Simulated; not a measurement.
# C₂H₇GeNO: single points with varied inputs, part 2 of 2

Gaussian basis; the settings change from run to run.

### 7 wPBEh/pcseg-2

Set apart from the defaults: multiplicity 3, finite nuclei, a point charge of 1.00 e beside it, relativity set to scalar, high accuracy, the search for lower states set to full.

Contents of in.yaml:

```yaml
crystal:
  periodic: [false, false, false]
  atoms:
    - {symbol: C, position_ang: [-0.540752, 0.492461, 0.835465]}
    - {symbol: N, position_ang: [0.159405, -0.194068, -0.214467]}
    - {symbol: C, position_ang: [0.640219, -1.492081, 0.192145]}
    - {symbol: Ge, position_ang: [0.515003, 0.342312, -1.940222]}
    - {symbol: O, position_ang: [-0.206489, 1.983134, -1.973517]}
    - {symbol: H, position_ang: [0.113933, 0.692566, 1.694691]}
    - {symbol: H, position_ang: [-0.940733, 1.450386, 0.497146]}
    - {symbol: H, position_ang: [-1.390020, -0.100764, 1.200722]}
    - {symbol: H, position_ang: [1.162009, -1.980069, -0.636303]}
    - {symbol: H, position_ang: [-0.183495, -2.148003, 0.504743]}
    - {symbol: H, position_ang: [1.341874, -1.418410, 1.034051]}
    - {symbol: H, position_ang: [-0.593852, 2.317436, -1.160454]}
basis:
  gaussian: {orbitals: pcseg-2, nuclear_model: gaussian, point_charges: [{charge: 1.00, position_ang: [4.589, -0.611, -0.384]}]}
magnetization: {spin_polarized: true, initial_magnetization: 2}
hamiltonian: {xc: {name: wPBEh}, pseudopotentials: {relativity: scalar}}
accuracy: high
scf: {lower_state_search: full}
```

Run with:

```sh
$ dft run in.yaml --threads 4 --pin off --events-out ev --progress --plain --max-ram 10444MiB
```

Log, cut to the lines that bear on the results:

```text
Functional definition: wPBEh
  name "wPBEh"
  cite "Heyd, Scuseria & Ernzerhof, J. Chem. Phys. 118, 8207 (2003) doi:10.1063/1.1564060"
  cite "Krukau, Vydrov, Izmaylov & Scuseria, J. Chem. Phys. 125, 224106 (2006) doi:10.1063/1.2404663"
  cite "Heyd & Scuseria, J. Chem. Phys. 120, 7274 (2004) doi:10.1063/1.1668634"
  cite "Ernzerhof & Perdew, J. Chem. Phys. 109, 3313 (1998) doi:10.1063/1.476928"
  cite "Perdew, Burke & Ernzerhof, Phys. Rev. Lett. 77, 3865 (1996) doi:10.1103/PhysRevLett.77.3865"
  parent pbe
[...]
4779 factors; integrals over basis functions are off by at most 2.6e-8 eV
124 factors; integrals over basis functions are off by at most 1.5e-9 eV
[...]
mean field -62702.59584927 eV, -2304.2778961148 hartree, gradient 4.7e-8 eV, S^2 2.008291; 12 other end points of the search recorded, 0 dependent functions left out
reference -62702.59585430 eV, -2304.2778962994 hartree; 34, 32 occupied and 227, 229 virtual orbitals, 4779 factors
Total energy: -62702.59585430 eV, -2304.2778962994 hartree
Relativity: scalar
```

It took 1.8 min on 4 threads of Intel Xeon 6975P-C, shared host; peak memory 2.8 GiB.

⟨S²⟩ 2.008.

### 8 PBE-QIDH/pcseg-2

Options: multiplicity 3, finite nuclei.

Changes to in.yaml since step 7:

```diff
@@ -16,6 +16,4 @@
 basis:
-  gaussian: {orbitals: pcseg-2, nuclear_model: gaussian, point_charges: [{charge: 1.00, position_ang: [4.589, -0.611, -0.384]}]}
+  gaussian: {orbitals: pcseg-2, nuclear_model: gaussian}
 magnetization: {spin_polarized: true, initial_magnetization: 2}
-hamiltonian: {xc: {name: wPBEh}, pseudopotentials: {relativity: scalar}}
-accuracy: high
-scf: {lower_state_search: full}
+hamiltonian: {xc: {name: PBE-QIDH}}
```

Same command.

Log, cut to the lines that bear on the results:

```text
Functional definition: PBE-QIDH
  name "PBE-QIDH"
  cite "Brémond, Sancho-García, Pérez-Jiménez & Adamo, J. Chem. Phys. 141, 031101 (2014) doi:10.1063/1.4890314"
  cite "Perdew, Burke & Ernzerhof, Phys. Rev. Lett. 77, 3865 (1996) doi:10.1103/PhysRevLett.77.3865"
[...]
1571 factors; integrals over basis functions are off by at most 9.9e-4 eV
[...]
mean field -62209.34691030 eV, -2286.1513319437 hartree, gradient 6.2e-6 eV, S^2 2.005943; 2 other end points of the search recorded, 0 dependent functions left out
13 core orbitals not correlated: weight in the atoms' cores, before any rotation towards them, 1.000 or more for the frozen orbitals, at most 0.000 for the correlated occupied ones
reference -62209.34692719 eV, -2286.1513325645 hartree; 21, 19 occupied and 227, 229 virtual orbitals, 1571 factors
second order -28.90878414 eV of doubles, -0.00000000 eV of singles
Total energy: -62218.98318857 eV, -2286.5054586386 hartree
```

Run time: 11 s. Hardware: 4 threads of Intel Xeon 6975P-C, shared host; peak memory 0.97 GiB.

⟨S²⟩ 2.006.

### 9 B3LYP/def2-SVP

Options: coordinates scaled by 1.05, high accuracy.

Contents of in.yaml:

```yaml
crystal:
  periodic: [false, false, false]
  atoms:
    - {symbol: C, position_ang: [-0.567789, 0.517084, 0.877239]}
    - {symbol: N, position_ang: [0.167375, -0.203772, -0.225190]}
    - {symbol: C, position_ang: [0.672230, -1.566685, 0.201752]}
    - {symbol: Ge, position_ang: [0.540753, 0.359428, -2.037233]}
    - {symbol: O, position_ang: [-0.216814, 2.082291, -2.072193]}
    - {symbol: H, position_ang: [0.119629, 0.727194, 1.779425]}
    - {symbol: H, position_ang: [-0.987770, 1.522905, 0.522003]}
    - {symbol: H, position_ang: [-1.459521, -0.105802, 1.260758]}
    - {symbol: H, position_ang: [1.220109, -2.079072, -0.668118]}
    - {symbol: H, position_ang: [-0.192670, -2.255403, 0.529981]}
    - {symbol: H, position_ang: [1.408967, -1.489330, 1.085754]}
    - {symbol: H, position_ang: [-0.623545, 2.433308, -1.218477]}
basis:
  gaussian: {orbitals: def2-SVP}
hamiltonian: {xc: {name: B3LYP}}
accuracy: high
output: {forces: true}
```

Launched as before.

Log, cut to the lines that bear on the results:

```text
Functional definition: B3LYP
  name "B3LYP"
  cite "Stephens, Devlin, Chabalowski & Frisch, J. Phys. Chem. 98, 11623 (1994) doi:10.1021/j100096a001"
  cite "Becke, Phys. Rev. A 38, 3098 (1988) doi:10.1103/PhysRevA.38.3098"
  cite "Lee, Yang & Parr, Phys. Rev. B 37, 785 (1988) doi:10.1103/PhysRevB.37.785"
  cite "Vosko, Wilk & Nusair, Can. J. Phys. 58, 1200 (1980) doi:10.1139/p80-159"
[...]
2878 factors; integrals over basis functions are off by at most 1.4e-8 eV
[...]
mean field -62233.57648821 eV, -2287.0417525083 hartree, gradient 1.0e-7 eV, S^2 0.000000; 0 other end points of the search recorded, 0 dependent functions left out
[...]
reference -62233.57653318 eV, -2287.0417541610 hartree; 33, 33 occupied and 90, 90 virtual orbitals, 2878 factors
Total energy: -62233.57653318 eV, -2287.0417541610 hartree
[...]
Atom 2 at     0.672230    -1.566685     0.201752 Å, force    -0.131170     0.326430    -0.071566 eV/Å
Atom 3 at     0.540753     0.359428    -2.037233 Å, force    -0.875593     1.018266     1.225508 eV/Å
Atom 4 at    -0.216814     2.082291    -2.072193 Å, force    -0.137246    -0.684905     1.499293 eV/Å
Atom 5 at     0.119629     0.727194     1.779425 Å, force    -0.772877    -0.257934    -1.056342 eV/Å
Atom 6 at    -0.987770     1.522905     0.522003 Å, force     0.554093    -1.206860     0.293536 eV/Å
Atom 7 at    -1.459521    -0.105802     1.260758 Å, force     1.042751     0.697529    -0.460698 eV/Å
Atom 8 at     1.220109    -2.079072    -0.668118 Å, force    -0.666667     0.663870     1.001280 eV/Å
Atom 9 at    -0.192670    -2.255403     0.529981 Å, force     0.986029     0.817294    -0.382930 eV/Å
Atom 10 at     1.408967    -1.489330     1.085754 Å, force    -0.858314    -0.064399    -1.022680 eV/Å
Atom 11 at    -0.623545     2.433308    -1.218477 Å, force     0.747605    -0.710919    -1.474448 eV/Å
Dipole moment:    -0.044814    -0.239234     0.479797 e Å
```

Run time: 3.4 s. Hardware: 4 threads of Intel Xeon 6975P-C, shared host; peak memory 0.64 GiB.

Largest force 1.818 eV/Å, dipole 2.58 D.

### 10 B97M-V/def2-TZVP

Options: unrestricted orbitals.

Contents of in.yaml:

```yaml
crystal:
  periodic: [false, false, false]
  atoms:
    - {symbol: C, position_ang: [-0.540752, 0.492461, 0.835465]}
    - {symbol: N, position_ang: [0.159405, -0.194068, -0.214467]}
    - {symbol: C, position_ang: [0.640219, -1.492081, 0.192145]}
    - {symbol: Ge, position_ang: [0.515003, 0.342312, -1.940222]}
    - {symbol: O, position_ang: [-0.206489, 1.983134, -1.973517]}
    - {symbol: H, position_ang: [0.113933, 0.692566, 1.694691]}
    - {symbol: H, position_ang: [-0.940733, 1.450386, 0.497146]}
    - {symbol: H, position_ang: [-1.390020, -0.100764, 1.200722]}
    - {symbol: H, position_ang: [1.162009, -1.980069, -0.636303]}
    - {symbol: H, position_ang: [-0.183495, -2.148003, 0.504743]}
    - {symbol: H, position_ang: [1.341874, -1.418410, 1.034051]}
    - {symbol: H, position_ang: [-0.593852, 2.317436, -1.160454]}
basis:
  gaussian: {orbitals: def2-TZVP}
magnetization: {spin_polarized: true, initial_magnetization: 0}
hamiltonian: {xc: {name: B97M-V}}
```

Launched as before.

Log, cut to the lines that bear on the results:

```text
Functional definition: B97M-V
  name "B97M-V"
  cite "Mardirossian & Head-Gordon, J. Chem. Phys. 142, 074111 (2015) doi:10.1063/1.4907719"
  cite "Becke, J. Chem. Phys. 107, 8554 (1997) doi:10.1063/1.475007"
  cite "Vydrov & Van Voorhis, J. Chem. Phys. 133, 244103 (2010) doi:10.1063/1.3521275"
  # Of w^i u^j: cxij and so on, Table III.
[...]
  gx(w, u) = cx00 + cx01*u + cx02*u^2 + (cx10 + cx11*u)*w
  gss(w, u) = css00 + css02*u^2 + css10*w + (css32*w^3 + css42*w^4)*u^2
  gos(w, u) = cos00 + cos01*u + cos03*u^3 + cos10*w + cos32*w^3*u^2
[...]
      + integral(e_c_pw_mod_opposite_spin*gos(b97_w_opposite, b97_u_opposite)) + vv10(b, c)
1332 factors; their error is unknown
[...]
mean field -62234.96885191 eV, -2287.0929209308 hartree, gradient 2.7e-5 eV, S^2 0.000000; 0 other end points of the search recorded, 0 dependent functions left out
reference -62234.96890982 eV, -2287.0929230587 hartree; 33, 33 occupied and 181, 181 virtual orbitals, 1332 factors
Total energy: -62234.96890982 eV, -2287.0929230587 hartree
```

It took 7 s on 4 threads of Intel Xeon 6975P-C, shared host; peak memory 0.53 GiB.

⟨S²⟩ 0.000.

### 11 All runs side by side

```tsv
level	charge	multiplicity	geometry	functions	energy (eV)	time
PBE/def2-TZVPP	0	1	shaken	270	-62214.301	1.4 s
r2SCAN/cc-pVTZ-DK	0	1	relaxed	261	-62836.610	3.4 s
HSE06/def2-TZVP	0	1	relaxed	214	-62232.475	2.6 s
PBEsol/def2-SVPD	0	1	relaxed	177	-62155.345	1.2 s
MP2/cc-pVDZ	0	1	relaxed	118	-62184.458	8 s
wPBEh/pcseg-2	0	3	relaxed, point charge	261	-62702.596	1.8 min
PBE-QIDH/pcseg-2	0	3	relaxed	261	-62218.983	11 s
B3LYP/def2-SVP	0	1	scaled	123	-62233.577	3.4 s
B97M-V/def2-TZVP	0	1	relaxed	214	-62234.969	7 s
```

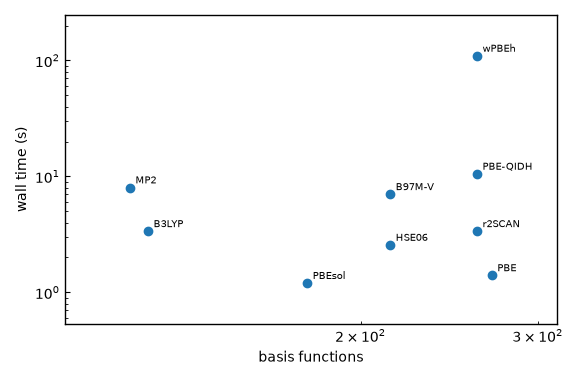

Wall time against the number of basis functions (shared host).

### 12 What came out

What follows sums up all 2 parts.

```
                                         quantity                    value
                                             runs                        9
                                         quickest  PBEsol/def2-SVPD, 1.2 s
                                          slowest   wPBEh/pcseg-2, 1.8 min
spread of total energies, same state and geometry                 681.3 eV
                  dipole, same state and geometry           2.76 to 2.97 D
```

What this shows: Run time spans a factor of 91, from PBEsol/def2-SVPD to wPBEh/pcseg-2. The jobs differ in tasks and options as well as level. The totals spread over 681 eV; they can't be compared across methods or bases. Some of these runs are scalar-relativistic and others not, which shifts the totals of all-electron atoms past neon by several eV an atom and more; core potentials, where a basis has them, take the core out of the total altogether. At the PBE0-D4/def2-TZVP geometry and in the same state, the sound runs without point charges leave forces up to 0.84 eV/Å (PBEsol/def2-SVPD), against 1.8 eV/Å where the atoms were moved. At that geometry and state the dipole changes by 7 % between the lowest and highest value.
